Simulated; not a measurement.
## Geometry relaxation, with input and output: LaRh₂B₂C (part 1 of 2)

System: LaRh₂B₂C (6 atoms in the cell).
Method: DFT PBE, scalar-relativistic, plane waves, PAW, no spin polarisation.

The structure derives from a Materials Project entry. Figures and captions count atoms from 1; the log counts them from 0 in places.

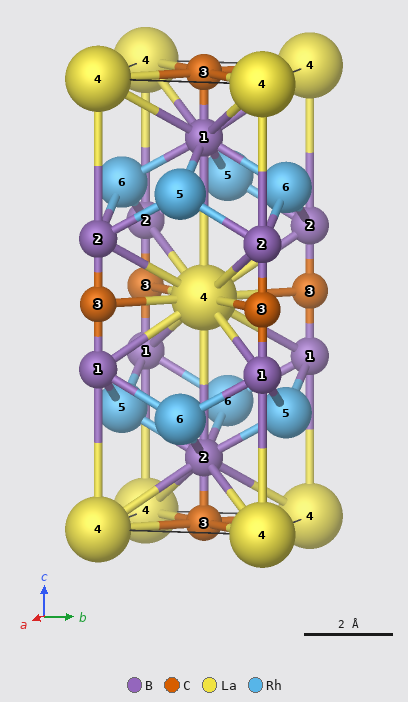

The starting structure (ball-and-stick view of the cell 2 times as large as that of the calculation, set on its symmetry axes, seen slightly off an axis; atoms are numbered from 1 in the order of the input). An atom can appear more than once, as a periodic image.

The input:
```yaml
crystal:
  lattice:
    - [-1.95872279, 1.95872279, 5.19708678]
    - [1.95872279, -1.95872279, 5.19708678]
    - [1.95872279, 1.95872279, -5.19708678]
  atoms:
    - { symbol: B, position: [0.355029, 0.355029, 0.0] }
    - { symbol: B, position: [0.644971, 0.644971, 0.0] }
    - { symbol: C, position: [0.5, 0.5, 0.0] }
    - { symbol: La, position: [0.0, 0.0, 0.0] }
    - { symbol: Rh, position: [0.25, 0.75, 0.5] }
    - { symbol: Rh, position: [0.75, 0.25, 0.5] }
basis:
  ecutwfc: 420
kpoints:
  mp_grid: { grid: [12, 12, 12] }
hamiltonian:
  xc: pbe
scf:
  occupations: { method: gaussian, width: 0.05 }
output:
  forces: true
  stress: true
  eigenvalues: true
relax:
  adjacent_minimum: "off"
  f_tol: 0.005
  max_steps: 80
  cell: { stress_tol: 0.05 }
```

Run as:
```bash
dft run input.yaml --threads 8 --pin off --max-ram 14336MiB --backend cpu --events-out ev --progress --plain --runs-dir out
```

What the program printed:
```
basis.fft_grid_basis auto: the FFT boxes are laid along the combinations [[1, 0, 1], [0, 1, 1], [0, 0, 1]] of the cell's own vectors, 3.917, 3.917 and 5.889 Å long. The dense box has 27×27×40 points. Along the cell's own vectors, as sized, it would have 40×40×40, 2.19 times as many. Of the 16 symmetry operations that the crystal satisfies within crystal.symmetry.tolerance (time reversal apart; of a slab, those that keep its plane) the dense box along the cell's own vectors carries 16, and the one as laid loses 12 of those. basis.fft_grid_basis: typed keeps the cell's own vectors: state it where this run's energies or levels are differenced outside the engine with another run's, or held beside a run that keeps those vectors.
Engine: dft, x86_64-unknown-linux-gnu
Pseudopotentials: kind: paw
Pseudopotential: B, paw, valence charge 3, recommended cutoff 420 eV (normal), B.paw
Pseudopotential: C, paw, valence charge 4, recommended cutoff 420 eV (normal), C.paw
Pseudopotential: La, paw, valence charge 11, recommended cutoff 420 eV (normal), La.paw
Pseudopotential: Rh, paw, valence charge 17, recommended cutoff 420 eV (normal), Rh.paw
Functional definition: PBE
  parameter kappa = 0.804
  parameter beta = 0.06672455060314922
  exchange = pbe_x(kappa = kappa, mu = beta*pi^2/3)
  correlation = pbe_c(beta = beta)
Crystal: 6 atoms, lattice volume = 79.756 Å³
Basis set: ecut = 420 eV, 1581 PW (Γ), FFT grids on a1+a3, a2+a3, a3, exchange–correlation on 54×54×80 points (8 copies of the dense FFT grid, shifted against one another)
Bands: 34, of which v1, the nominal top of the filled ones, is band 28 counted from 1 (27 counted from 0)
Symmetry: 16 space group operations
Space group: I4/mmm (ITA 139), of the structure as read, at distance tolerance 4.3e-5 Å
k-points: 163 of 1728
Non-local potential: B, projectors of the file, l = 0: 2, l = 1: 2, l = 2: 1
Non-local potential: C, projectors of the file, l = 0: 2, l = 1: 2, l = 2: 1
Non-local potential: La, projectors of the file, l = 0: 3, l = 1: 2, l = 2: 2, l = 3: 3
Non-local potential: Rh, projectors of the file, l = 0: 3, l = 1: 2, l = 2: 2, l = 3: 1
PAW form: soft (Blöchl's): semilocal exchange-correlation on the pseudo side does not see the compensation charge
PAW one-centre angular grid: B, 110 points (default); XC on 64 Gauss nodes
PAW one-centre angular grid: C, 110 points (default); XC on 64 Gauss nodes
PAW one-centre angular grid: La, 590 points (default); XC on 64 Gauss nodes
PAW one-centre angular grid: Rh, 590 points (default); XC on 64 Gauss nodes
Initial density: superposition of atomic densities (neutral atoms: chi_scale 0, normalization atom), corrected by the library's trained network
Initial wavefunctions: pseudopotential atomic-orbital guess
Functional: x = pbe(κ = 0.804, μ = 0.2195149727645171), c = pbe(β = 0.06672455060314922)
SCF iter   1: F=—  HF=-19622.163532 eV  |F-HF|=—  |Δ(HF+E_count)|=         —  Δρ=5.29e-3  dr2=2.06e-2  ethr=1.77e-3  ⟨swp⟩=5.4  Hψ=21257  notcnv=0
preconditioner: auto → Kerker (q_TF=auto, 2.564 Å⁻¹)  [metal: Δε(μ)=0.010 eV  Ē_g=7.880 eV  σ=0.050 eV  W_gap=0.11  n_scr=24 (ndim 8)  ℏωp=25.3 eV  f_vac=0.000  D(μ)=2.08/eV (n_scr^D=10)]
SCF iter   2: F=—  HF=-19622.161776 eV  |F-HF|=—  |Δ(HF+E_count)|=   1.76e-3  Δρ=2.34e-3  dr2=2.52e-3  ethr=3.74e-5  ⟨swp⟩=2.1  Hψ=10758  notcnv=0  defer=7
SCF iter   3: F=—  HF=-19622.162119 eV  |F-HF|=—  |Δ(HF+E_count)|=   3.43e-4  Δρ=6.54e-4  dr2=1.88e-4  ethr=4.58e-6  ⟨swp⟩=2.4  Hψ=7830  notcnv=0  defer=7
SCF iter   4: F=—  HF=-19622.162169 eV  |F-HF|=—  |Δ(HF+E_count)|=   4.99e-5  Δρ=1.12e-4  dr2=9.32e-6  ethr=3.42e-7  ⟨swp⟩=2.3  Hψ=9049  notcnv=0  defer=7
SCF iter   5: F=—  HF=-19622.162138 eV  |F-HF|=—  |Δ(HF+E_count)|=   3.09e-5  Δρ=2.56e-5  dr2=5.50e-7  ethr=1.69e-8  ⟨swp⟩=2.5  Hψ=9166  notcnv=0  defer=7
SCF iter   6: F=-19622.162138 eV  HF=-19622.162138 eV  |F-HF|=5.04e-8  |Δ(HF+E_count)|=   1.17e-9  Δρ=7.44e-6  dr2=7.49e-8  ethr=1.82e-10  ⟨swp⟩=9.5  Hψ=28057  notcnv=0
SCF 1 converged in 6 iterations: F = -19622.162138 eV  dr2 = 7.49e-8
  greatest PAW one-centre occupation: 1.000 electrons in one spin orbital (limit 2), on the Rh atom at site 5 (counted from 0), in its partial waves of l = 0
relax step   1: F+E_penalty+E_count = -19622.16213819 eV  Δ(F+E_penalty+E_count) = +0.000e0 eV  max|allowed force component| = 4.288e-2 eV/Å  Δτ_max = 0.0000 Å  P = -2.838 GPa  Ω = 79.756 Å³  (6 SCF iters, dr2 threshold 1.00e-7 eV, accepted)
Crystal: 6 atoms, lattice volume = 77.925 Å³
Basis set: ecut = 420 eV, 1549 PW (Γ), FFT grids on a1+a3, a2+a3, a3, exchange–correlation on 54×54×80 points (8 copies of the dense FFT grid, shifted against one another)
Initial density: handed on by an earlier stage of this run
Initial wavefunctions: those handed on with the density
iter 1 solved again at ethr=2.23e-4 eV; its pass at ethr=3.10e-3 eV (dr2=1.23e-1 eV) is discarded
SCF iter   1: F=—  HF=-19622.188433 eV  |F-HF|=—  |Δ(HF+E_count)|=         —  Δρ=8.25e-3  dr2=1.20e-1  ethr=2.23e-4  ⟨swp⟩=1.0  Hψ=30794  notcnv=0
preconditioner: auto → Kerker (q_TF=auto, 2.574 Å⁻¹)  [metal: Δε(μ)=0.009 eV  Ē_g=7.959 eV  σ=0.050 eV  W_gap=0.10  n_scr=24 (ndim 8)  ℏωp=25.6 eV  f_vac=0.000  D(μ)=2.72/eV (n_scr^D=24)]
SCF iter   2: F=—  HF=-19622.176353 eV  |F-HF|=—  |Δ(HF+E_count)|=   1.21e-2  Δρ=3.27e-3  dr2=2.47e-2  ethr=2.18e-4  ⟨swp⟩=2.0  Hψ=5916  notcnv=0
SCF iter   3: F=—  HF=-19622.172872 eV  |F-HF|=—  |Δ(HF+E_count)|=   3.48e-3  Δρ=8.10e-4  dr2=1.80e-3  ethr=4.50e-5  ⟨swp⟩=2.1  Hψ=7635  notcnv=0
SCF iter   4: F=—  HF=-19622.172483 eV  |F-HF|=—  |Δ(HF+E_count)|=   3.89e-4  Δρ=2.13e-4  dr2=7.06e-5  ethr=3.27e-6  ⟨swp⟩=2.0  Hψ=9482  notcnv=0
SCF iter   5: F=—  HF=-19622.172430 eV  |F-HF|=—  |Δ(HF+E_count)|=   5.28e-5  Δρ=6.36e-5  dr2=7.52e-6  ethr=1.28e-7  ⟨swp⟩=2.0  Hψ=8896  notcnv=0
SCF iter   6: F=-19622.172429 eV  HF=-19622.172429 eV  |F-HF|=1.52e-7  |Δ(HF+E_count)|=   1.20e-6  Δρ=1.89e-5  dr2=4.62e-7  ethr=1.09e-9  ⟨swp⟩=6.2  Hψ=28757  notcnv=0
SCF 2 converged in 6 iterations: F = -19622.172429 eV  dr2 = 4.62e-7
relax step   2: F+E_penalty+E_count = -19622.17242869 eV  Δ(F+E_penalty+E_count) = -1.029e-2 eV  max|allowed force component| = 2.571e-2 eV/Å  Δτ_max = 0.0015 Å  P = +1.416 GPa  Ω = 77.925 Å³  energy of the carried Pulay correction = +1.822e-3 eV  (6 SCF iters, dr2 threshold 6.00e-7 eV, accepted)
Crystal: 6 atoms, lattice volume = 78.520 Å³
iter 1 solved again at ethr=2.95e-5 eV; its pass at ethr=3.10e-3 eV (dr2=1.62e-2 eV) is discarded
SCF iter   1: F=—  HF=-19622.177205 eV  |F-HF|=—  |Δ(HF+E_count)|=         —  Δρ=2.93e-3  dr2=1.58e-2  ethr=2.95e-5  ⟨swp⟩=2.2  Hψ=28894  notcnv=0
preconditioner: auto → Kerker (q_TF=auto, 2.571 Å⁻¹)  [metal: Δε(μ)=0.007 eV  Ē_g=7.953 eV  σ=0.050 eV  W_gap=0.07  n_scr=24 (ndim 8)  ℏωp=25.5 eV  f_vac=0.000  D(μ)=2.06/eV (n_scr^D=10)]
SCF iter   2: F=—  HF=-19622.175455 eV  |F-HF|=—  |Δ(HF+E_count)|=   1.75e-3  Δρ=1.07e-3  dr2=2.88e-3  ethr=2.88e-5  ⟨swp⟩=1.7  Hψ=5709  notcnv=0
SCF iter   3: F=—  HF=-19622.174970 eV  |F-HF|=—  |Δ(HF+E_count)|=   4.85e-4  Δρ=3.08e-4  dr2=2.82e-4  ethr=5.24e-6  ⟨swp⟩=1.9  Hψ=6272  notcnv=0
SCF iter   4: F=—  HF=-19622.174872 eV  |F-HF|=—  |Δ(HF+E_count)|=   9.84e-5  Δρ=1.03e-4  dr2=1.10e-5  ethr=5.13e-7  ⟨swp⟩=2.0  Hψ=9500  notcnv=0
SCF iter   5: F=—  HF=-19622.174869 eV  |F-HF|=—  |Δ(HF+E_count)|=   3.20e-6  Δρ=3.80e-5  dr2=1.71e-6  ethr=1.99e-8  ⟨swp⟩=2.0  Hψ=8594  notcnv=0
SCF iter   6: F=-19622.174869 eV  HF=-19622.174869 eV  |F-HF|=1.24e-8  |Δ(HF+E_count)|=   2.07e-7  Δρ=6.72e-6  dr2=4.42e-8  ethr=1.09e-9  ⟨swp⟩=7.1  Hψ=26259  notcnv=0
SCF 3 converged in 6 iterations: F = -19622.174869 eV  dr2 = 4.42e-8
relax step   3: F+E_penalty+E_count = -19622.17486857 eV  Δ(F+E_penalty+E_count) = -2.440e-3 eV  max|allowed force component| = 1.397e-2 eV/Å  Δτ_max = 0.0021 Å  P = -0.039 GPa  Ω = 78.520 Å³  energy of the carried Pulay correction = +1.226e-3 eV  (6 SCF iters, dr2 threshold 6.00e-7 eV, accepted)
Crystal: 6 atoms, lattice volume = 78.501 Å³
iter 1 solved again at ethr=1.40e-8 eV; its pass at ethr=3.10e-3 eV (dr2=7.70e-6 eV) is discarded
SCF iter   1: F=—  HF=-19622.174935 eV  |F-HF|=—  |Δ(HF+E_count)|=         —  Δρ=9.16e-5  dr2=6.91e-6  ethr=1.40e-8  ⟨swp⟩=2.2  Hψ=29609  notcnv=0
preconditioner: auto → Kerker (q_TF=auto, 2.571 Å⁻¹)  [metal: Δε(μ)=0.010 eV  Ē_g=7.945 eV  σ=0.050 eV  W_gap=0.11  n_scr=24 (ndim 8)  ℏωp=25.5 eV  f_vac=0.000  D(μ)=2.18/eV (n_scr^D=10)]
SCF iter   2: F=—  HF=-19622.174899 eV  |F-HF|=—  |Δ(HF+E_count)|=   3.59e-5  Δρ=3.71e-5  dr2=1.06e-6  ethr=1.26e-8  ⟨swp⟩=2.0  Hψ=7873  notcnv=0
SCF iter   3: F=—  HF=-19622.174899 eV  |F-HF|=—  |Δ(HF+E_count)|=   1.98e-7  Δρ=8.63e-6  dr2=6.35e-8  ethr=1.92e-9  ⟨swp⟩=2.0  Hψ=8159  notcnv=0
iter 4 did not close the SCF: its close was put off for the readings that it lacked (scf_convergence_deferred on its scf_iter line)
SCF iter   4: F=-19622.174899 eV  HF=-19622.174899 eV  |F-HF|=3.70e-9  |Δ(HF+E_count)|=   9.17e-9  Δρ=2.03e-6  dr2=6.54e-9  ethr=1.16e-10  ⟨swp⟩=2.5  Hψ=9209  notcnv=0
iter 5 did not close the SCF: its close was put off for the readings that it lacked (scf_convergence_deferred on its scf_iter line)
SCF iter   5: F=-19622.174899 eV  HF=-19622.174899 eV  |F-HF|=1.67e-10  |Δ(HF+E_count)|=   1.00e-9  Δρ=6.70e-7  dr2=4.27e-10  ethr=1.19e-11  ⟨swp⟩=2.7  Hψ=8709  notcnv=0
SCF iter   6: F=-19622.174899 eV  HF=-19622.174899 eV  |F-HF|=3.64e-11  |Δ(HF+E_count)|=  4.73e-11  Δρ=1.80e-7  dr2=5.39e-11  ethr=1.00e-12  ⟨swp⟩=2.3  Hψ=16649  notcnv=0
SCF 4 converged in 6 iterations: F = -19622.174899 eV  dr2 = 5.39e-11
relax step   4: F+E_penalty+E_count = -19622.17489897 eV  Δ(F+E_penalty+E_count) = -3.040e-5 eV  max|allowed force component| = 8.092e-3 eV/Å  Δτ_max = 0.0005 Å  P = +0.002 GPa  Ω = 78.501 Å³  energy of the carried Pulay correction = +1.245e-3 eV  (6 SCF iters, dr2 threshold 1.22e-8 eV, accepted)
Crystal: 6 atoms, lattice volume = 78.499 Å³
iter 1 solved again at ethr=9.38e-9 eV; its pass at ethr=3.10e-3 eV (dr2=5.16e-6 eV) is discarded
SCF iter   1: F=—  HF=-19622.174939 eV  |F-HF|=—  |Δ(HF+E_count)|=         —  Δρ=6.74e-5  dr2=5.14e-6  ethr=9.38e-9  ⟨swp⟩=1.4  Hψ=24761  notcnv=0
preconditioner: auto → Kerker (q_TF=auto, 2.571 Å⁻¹)  [metal: Δε(μ)=0.010 eV  Ē_g=7.946 eV  σ=0.050 eV  W_gap=0.11  n_scr=24 (ndim 8)  ℏωp=25.5 eV  f_vac=0.000  D(μ)=2.17/eV (n_scr^D=10)]
SCF iter   2: F=—  HF=-19622.174903 eV  |F-HF|=—  |Δ(HF+E_count)|=   3.56e-5  Δρ=3.21e-5  dr2=1.11e-6  ethr=9.34e-9  ⟨swp⟩=2.0  Hψ=7865  notcnv=0
SCF iter   3: F=—  HF=-19622.174903 eV  |F-HF|=—  |Δ(HF+E_count)|=   2.51e-7  Δρ=5.63e-6  dr2=2.43e-8  ethr=2.01e-9  ⟨swp⟩=2.0  Hψ=7989  notcnv=0
iter 4 did not close the SCF: its close was put off for the readings that it lacked (scf_convergence_deferred on its scf_iter line)
SCF iter   4: F=-19622.174903 eV  HF=-19622.174903 eV  |F-HF|=3.24e-10  |Δ(HF+E_count)|=   7.21e-9  Δρ=7.41e-7  dr2=6.18e-10  ethr=4.41e-11  ⟨swp⟩=2.0  Hψ=7941  notcnv=0
iter 5 did not close the SCF: its close was put off for the readings that it lacked (scf_convergence_deferred on its scf_iter line)
SCF iter   5: F=-19622.174903 eV  HF=-19622.174903 eV  |F-HF|=4.37e-11  |Δ(HF+E_count)|=  8.00e-11  Δρ=2.54e-7  dr2=6.88e-11  ethr=1.12e-12  ⟨swp⟩=2.0  Hψ=9903  notcnv=0
SCF iter   6: F=-19622.174903 eV  HF=-19622.174903 eV  |F-HF|=0.00e0  |Δ(HF+E_count)|=  7.28e-12  Δρ=7.18e-8  dr2=3.62e-12  ethr=1.00e-12  ⟨swp⟩=2.2  Hψ=16017  notcnv=0
SCF 5 converged in 6 iterations: F = -19622.174903 eV  dr2 = 3.62e-12
relax step   5: F+E_penalty+E_count = -19622.17490287 eV  Δ(F+E_penalty+E_count) = -3.900e-6 eV  max|allowed force component| = 1.167e-3 eV/Å  Δτ_max = 0.0004 Å  P = -0.002 GPa  Ω = 78.499 Å³  energy of the carried Pulay correction = +1.246e-3 eV  (6 SCF iters, dr2 threshold 4.09e-9 eV, accepted)
Initial wavefunctions: pseudopotential atomic-orbital guess (no wavefunctions were taken with the density)
iter 1 solved again at ethr=2.36e-7 eV; its pass at ethr=3.10e-3 eV (dr2=1.30e-4 eV) is discarded
SCF iter   1: F=—  HF=-19622.173735 eV  |F-HF|=—  |Δ(HF+E_count)|=         —  Δρ=4.76e-5  dr2=3.09e-7  ethr=2.36e-7  ⟨swp⟩=3.9  Hψ=38264  notcnv=0
preconditioner: auto → Kerker (q_TF=auto, 2.571 Å⁻¹)  [metal: Δε(μ)=0.009 eV  Ē_g=7.946 eV  σ=0.050 eV  W_gap=0.11  n_scr=24 (ndim 8)  ℏωp=25.5 eV  f_vac=0.000  D(μ)=2.17/eV (n_scr^D=10)]
SCF iter   2: F=—  HF=-19622.173700 eV  |F-HF|=—  |Δ(HF+E_count)|=   3.48e-5  Δρ=2.47e-5  dr2=6.56e-8  ethr=5.62e-10  ⟨swp⟩=2.4  Hψ=10094  notcnv=0
SCF iter   3: F=—  HF=-19622.173700 eV  |F-HF|=—  |Δ(HF+E_count)|=   1.69e-7  Δρ=3.51e-6  dr2=1.77e-9  ethr=1.19e-10  ⟨swp⟩=2.0  Hψ=9956  notcnv=0
SCF iter   4: F=—  HF=-19622.173700 eV  |F-HF|=—  |Δ(HF+E_count)|=   4.05e-9  Δρ=4.07e-7  dr2=8.78e-11  ethr=3.23e-12  ⟨swp⟩=2.0  Hψ=9517  notcnv=0
iter 5 did not close the SCF: its close was put off for the readings that it lacked (scf_convergence_deferred on its scf_iter line)
SCF iter   5: F=-19622.173700 eV  HF=-19622.173700 eV  |F-HF|=3.64e-12  |Δ(HF+E_count)|=  1.46e-11  Δρ=6.25e-8  dr2=4.21e-12  ethr=1.00e-12  ⟨swp⟩=1.2  Hψ=5588  notcnv=0
iter 6 did not close the SCF: its close was put off for the readings that it lacked (scf_convergence_deferred on its scf_iter line)
SCF iter   6: F=-19622.173700 eV  HF=-19622.173700 eV  |F-HF|=3.64e-12  |Δ(HF+E_count)|=    0.00e0  Δρ=1.80e-8  dr2=7.88e-13  ethr=1.00e-12  ⟨swp⟩=1.0  Hψ=5542  notcnv=0
iter 7 did not close the SCF: its close was put off for the readings that it lacked (scf_convergence_deferred on its scf_iter line)
SCF iter   7: F=-19622.173700 eV  HF=-19622.173700 eV  |F-HF|=3.64e-12  |Δ(HF+E_count)|=    0.00e0  Δρ=7.44e-9  dr2=5.94e-14  ethr=1.00e-12  ⟨swp⟩=1.0  Hψ=5542  notcnv=0
iter 8 did not close the SCF: its close was put off for the readings that it lacked (scf_convergence_deferred on its scf_iter line)
SCF iter   8: F=-19622.173700 eV  HF=-19622.173700 eV  |F-HF|=7.28e-12  |Δ(HF+E_count)|=  3.64e-12  Δρ=3.84e-9  dr2=1.63e-14  ethr=1.00e-12  ⟨swp⟩=1.0  Hψ=5542  notcnv=0
SCF iter   9: F=-19622.173700 eV  HF=-19622.173700 eV  |F-HF|=7.28e-12  |Δ(HF+E_count)|=  3.64e-12  Δρ=8.19e-10  dr2=4.26e-16  ethr=1.00e-12  ⟨swp⟩=3.1  Hψ=15247  notcnv=0
SCF 6 converged in 9 iterations: F = -19622.173700 eV  dr2 = 4.26e-16
relax step   6: F+E_penalty+E_count = -19622.17370019 eV  Δ(F+E_penalty+E_count) = +1.203e-3 eV  max|allowed force component| = 1.557e-3 eV/Å  Δτ_max = 0.0000 Å  P = -0.014 GPa  Ω = 78.499 Å³  stress off target by 2.89e-2 GPa  SCF on the basis re-selected at this cell (its energy is not comparable with the rows above)  (9 SCF iters)
```

The PBE cell relaxation behind this (6 atoms in its input) took 11 s (wall time) on 8 threads of Intel Xeon 6975P-C (Granite Rapids), with a peak memory of 0.79 GiB. The host was shared, and the program was a development build.
